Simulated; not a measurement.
# Energy of GaAs along a shift of atoms along one path

System: GaAs (Cmc2₁, 4 atoms in the cell).
Method: DFT PBE, scalar-relativistic, plane waves, PAW, PAW set soft_1, no spin polarisation.

The 6 runs differ only in the geometry, by a shift of atoms along one path in a fixed cell. The shift s is measured from run 4: Ga2 moves along the Cartesian direction (0.00, −1.00, 0.00), and Ga1, As3 and As4 with it in fixed proportion. The structure derives from a Materials Project entry.

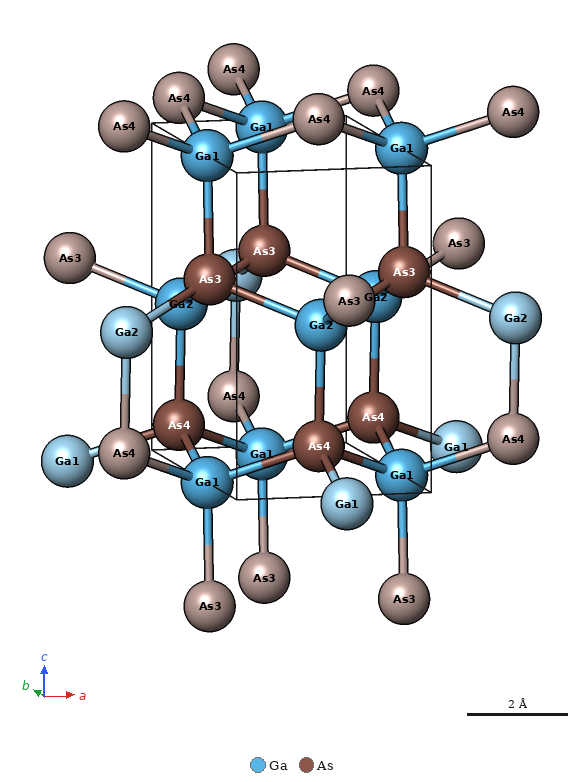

Figure 1. The structure of run 4 (ball-and-stick view of the cell 2 times as large as that of the calculation, set on its symmetry axes, seen slightly off an axis; neighbours outside the cell are drawn fainter; atoms are numbered from 1 in the order of the input).

**Input of run 4**
```yaml
crystal:
  lattice:
    - [4.0495347715, 0.0, 0.0]
    - [-2.0247673858, 3.5069999856, 0.0]
    - [0.0, 0.0, 6.6734502106]
  atoms:
    - { symbol: Ga, position: [0.3479754777, 0.6959509554, 0.9999082722] }
    - { symbol: Ga, position: [0.6520245223, 0.3040490446, 0.4999082722] }
    - { symbol: As, position: [0.3194514186, 0.6389028372, 0.3740917278] }
    - { symbol: As, position: [0.6805485814, 0.3610971628, 0.8740917278] }
basis:
  ecutwfc: 420
kpoints:
  mp_grid: { grid: [9, 9, 6] }
hamiltonian:
  xc: pbe
  pseudopotentials: { kind: paw, paw: { folder: soft_1 } }
scf:
  occupations: { method: gaussian, width: 0.03 }
output:
  forces: true
  stress: true
  eigenvalues: true
```

Command:
```bash
dft run input.yaml --threads 1 --pin off --max-ram 2048MiB --backend cpu --events-out ev --progress --plain --runs-dir out
```

Run 2 differs from it as follows:
```diff
-    - { symbol: Ga, position: [0.3479754777, 0.6959509554, 0.9999082722] }
-    - { symbol: Ga, position: [0.6520245223, 0.3040490446, 0.4999082722] }
-    - { symbol: As, position: [0.3194514186, 0.6389028372, 0.3740917278] }
-    - { symbol: As, position: [0.6805485814, 0.3610971628, 0.8740917278] }
+    - { symbol: Ga, position: [0.3040633018, 0.6081266037, 0.9999082722] }
+    - { symbol: Ga, position: [0.6959366982, 0.3918733963, 0.4999082722] }
+    - { symbol: As, position: [0.3610836458, 0.7221672916, 0.3740917278] }
+    - { symbol: As, position: [0.6389163542, 0.2778327084, 0.8740917278] }
```

**Results, with one run withheld**

| run | shift s of Ga2 (Å) | free energy per atom, from the lowest run given (meV) | pressure (GPa) | gap on the mesh (eV) | force along the path (eV/Å) |
| --- | --- | --- | --- | --- | --- |
| 1 | −0.4107 | 35.35 | −0.56 | 0.26 | 1.095 |
| 2 | −0.3080 | ? | ? | ? | ? |
| 3 | −0.2054 | 0.00 | −0.06 | 0.16 | 0.323 |
| 4 | 0.0000 | 0.19 | −0.05 | 0.12 | −0.345 |
| 5 | 0.1026 | 14.11 | −0.27 | 0.09 | −0.753 |
| 6 | 0.2053 | 39.40 | −0.55 | 0.11 | −1.224 |

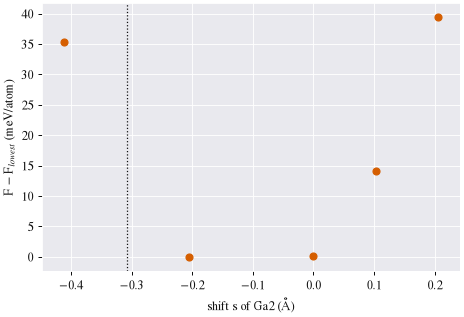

Figure 2. Free energy per atom of the runs given; the dotted line marks run 2.

What should run 2 give?

A cubic polynomial in the coordinate, fitted to the 5 runs given, misses them by at most 0.28 meV per atom. With x = s + 0.0616, it reads F = −3.976 + 35.13 x + 453.14 x² + 85.86 x³ (meV per atom). At run 2 it gives 13.60 meV per atom, and the run itself gives 12.72. The slope of the fit gives a force −dF/ds of 0.690 eV/Å along the path (summed over the atoms that move), and the printed forces give 0.678 eV/Å. The fit has its minimum at s = −0.1008 Å. So low a polynomial doesn't follow these energies more closely. The gap on the mesh lies between 0.09 eV (run 5) and 0.26 eV (run 1); run 2 has 0.25 eV. These are gaps of this functional on this mesh, which can miss the band edges; they aren't the measured gap.

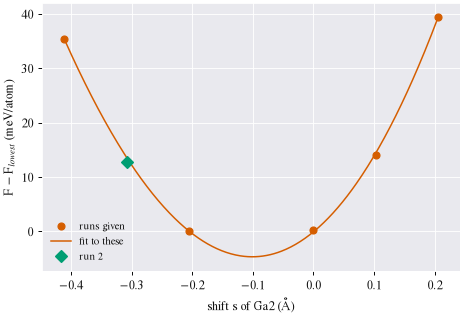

Figure 3. The fit and the withheld run.

**Output, shortened to warnings, some set-up lines, iterations and results (run 2)**
```
Basis set: ecut = 420 eV, 1811 PW (Γ), exchange–correlation on 60×60×90 points (8 copies of the dense FFT grid, shifted against one another)
Symmetry: 4 space group operations
k-points: 100 of 486 (time reversal used)
Initial density: superposition of atomic densities (chi_scale 0.1, normalization cell, long waves kept (reshape's long-wave potential 0.00 eV rms))
[...]
SCF iter   1: F=—  HF=-17279.798163 eV  |F-HF|=—  |Δ(HF+E_count)|=         —  Δρ=4.20e-2  dr2=9.16e-1  ethr=3.10e-3  ⟨swp⟩=6.1  Hψ=12559  notcnv=0
SCF iter   2: F=—  HF=-17279.688494 eV  |F-HF|=—  |Δ(HF+E_count)|=   1.10e-1  Δρ=2.26e-2  dr2=3.22e-1  ethr=1.64e-3  ⟨swp⟩=2.0  Hψ=4648  notcnv=0  defer=152
SCF iter   3: F=—  HF=-17279.637428 eV  |F-HF|=—  |Δ(HF+E_count)|=   5.11e-2  Δρ=3.75e-3  dr2=1.50e-2  ethr=5.75e-4  ⟨swp⟩=2.9  Hψ=5437  notcnv=0  defer=52
SCF iter   4: F=—  HF=-17279.625805 eV  |F-HF|=—  |Δ(HF+E_count)|=   1.16e-2  Δρ=1.93e-3  dr2=3.85e-3  ethr=2.68e-5  ⟨swp⟩=2.0  Hψ=5497  notcnv=0  defer=52
SCF iter   5: F=—  HF=-17279.629134 eV  |F-HF|=—  |Δ(HF+E_count)|=   3.33e-3  Δρ=5.71e-4  dr2=3.07e-4  ethr=6.88e-6  ⟨swp⟩=2.0  Hψ=4497  notcnv=0  defer=52
SCF iter   6: F=—  HF=-17279.629459 eV  |F-HF|=—  |Δ(HF+E_count)|=   3.25e-4  Δρ=1.01e-4  dr2=1.11e-5  ethr=5.49e-7  ⟨swp⟩=2.0  Hψ=5089  notcnv=0  defer=52
SCF iter   7: F=—  HF=-17279.629494 eV  |F-HF|=—  |Δ(HF+E_count)|=   3.46e-5  Δρ=6.03e-5  dr2=2.39e-6  ethr=1.99e-8  ⟨swp⟩=2.0  Hψ=6059  notcnv=0  defer=52
SCF iter   8: F=—  HF=-17279.629495 eV  |F-HF|=—  |Δ(HF+E_count)|=   1.05e-6  Δρ=2.20e-5  dr2=3.87e-7  ethr=4.27e-9  ⟨swp⟩=2.0  Hψ=6051  notcnv=0  defer=52
SCF iter   9: F=-17279.629496 eV  HF=-17279.629496 eV  |F-HF|=2.28e-8  |Δ(HF+E_count)|=   7.82e-7  Δρ=3.43e-6  dr2=1.14e-8  ethr=1.79e-10  ⟨swp⟩=7.7  Hψ=14580  notcnv=0
SCF 1 converged in 9 iterations: F = -17279.629496 eV  dr2 = 1.14e-8
SCF converged after 9 iterations
Free energy (F): -17279.629496 eV
Harris-Foulkes:  -17279.629496 eV  (|F-HF|=2.28e-8)
Internal energy: -17279.629496 eV  (E = F + TS)
E sigma→0 (E₀):  -17279.629496 eV
Fermi energy:    7.459400 eV
--- Per-component energies (eV) ---
  E_band       = -668.102524
  E_kinetic    = 416.959815
  E_local      = -7447.389447  (includes V_loc(G=0)·N_el)
  E_nonlocal   = -973.018203
  E_hartree    = 4315.536167
  E_xc         = -266.538354
  E_vxc        = -258.207390  (∫ρ·V_xc dr)
  E_paw        = -8009.305458  (= ΣΔE_a)
  E_vpaw       = -1037.523717  (= ΣTr[D̂ρ^β])
  E_aug_tail   = -0.000460  (compensation charges beyond the density's cutoff)
  E_ewald      = -5315.873556
  E_smearing   = -0.000000  (= −TS)
  E_closure    = 0.000000  (closes the sum)
  Σ components = -17279.629496   (vs F -17279.629496, Δ=0.00e0)
--- Forces (eV/Å), atoms counted from 1 ---
  atom   1  Ga    -0.00000000     0.14994789     0.13002177
  atom   2  Ga     0.00000000    -0.14994789     0.13002177
  atom   3  As     0.00000000    -0.19949400    -0.13003151
  atom   4  As    -0.00000000     0.19949400    -0.13003151
  max |Σ_I F_I| component: 1.95e-5 eV/Å
--- Stress (GPa, compression-positive) ---
       -0.383992      -0.000000       0.000000
       -0.000000       0.391509       0.000000
        0.000000       0.000000      -0.825532
  P = ⅓ Tr σ = -0.2727 GPa (-2.727 kbar)
```

Run times: 6 timed runs behind this (PBE single point; inputs of 4 atoms) took 13 to 14 s of wall time each (median 13 s), on one thread of Intel Xeon 6975P-C (Granite Rapids). The hosts were shared with other jobs. The program was a development build.
